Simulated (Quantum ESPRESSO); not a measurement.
# How the atoms of SrCl₂ vibrate

SrCl₂, cubic, space group Fm3̄m (No. 225), a = 6.906 Å. The arrows show how the atoms move in two of the vibrations at the zone centre; half a period later all arrows turn round. Modes computed with PBEsol in Quantum ESPRESSO (a plane-wave cutoff of 925 eV and 6 × 6 × 6 k-points), at the computed lattice constants.

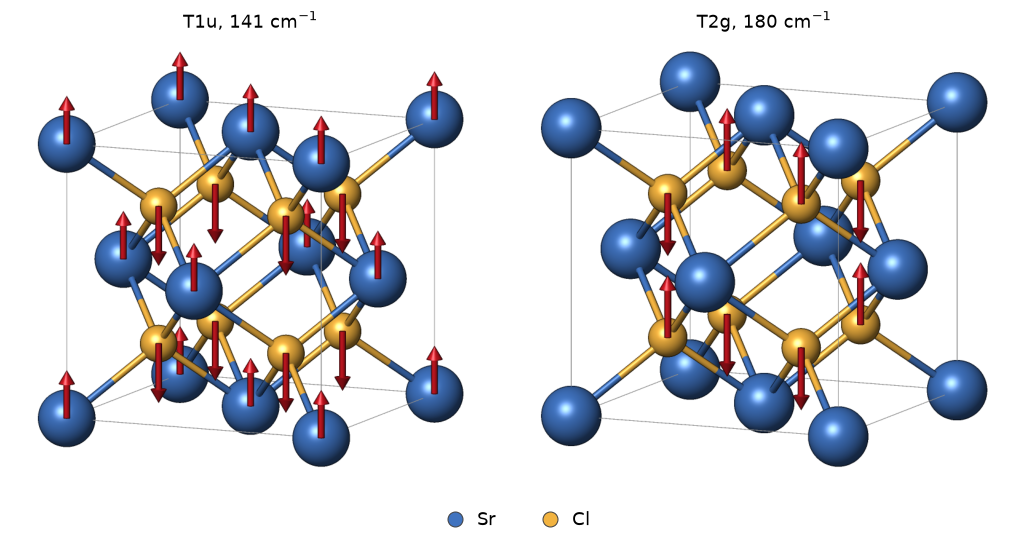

The T1u mode at 141 cm⁻¹ is threefold, so the motion can also point elsewhere; in it Cl has 55 % of the kinetic energy. It absorbs infrared light. The T2g mode at 180 cm⁻¹ is threefold, so the motion can also point elsewhere; in it only Cl atoms move. It absorbs no infrared light. The electric field that a polar vibration sets up near the zone centre splits off a longitudinal mode at a higher frequency, which isn't drawn here.

Wall times in the study that this comes from, which may hold more runs than are used here (PBEsol, SrCl2, 3 atoms, k-mesh 6×6×6, cutoff 68 Ry), on shared hosts:

| program | run | hardware | wall time |
| --- | --- | --- | --- |
| Quantum ESPRESSO's pw.x | SCF | 4 MPI ranks of Intel Xeon at 2.50GHz (Skylake/Cascade Lake) | 22 s |
| Quantum ESPRESSO's ph.x | phonons by linear response | 4 MPI ranks of Intel Xeon at 2.50GHz (Skylake/Cascade Lake) | 6.8 min |
| Quantum ESPRESSO's dynmat.x | zone-centre modes, IR and Raman | 1 thread of Intel Xeon at 2.50GHz (Skylake/Cascade Lake) | 0.69 s |

Each time is that of one step. Some steps read the files of earlier runs, which need not all be listed here.

[This study's Quantum ESPRESSO runs used version 7.5.]
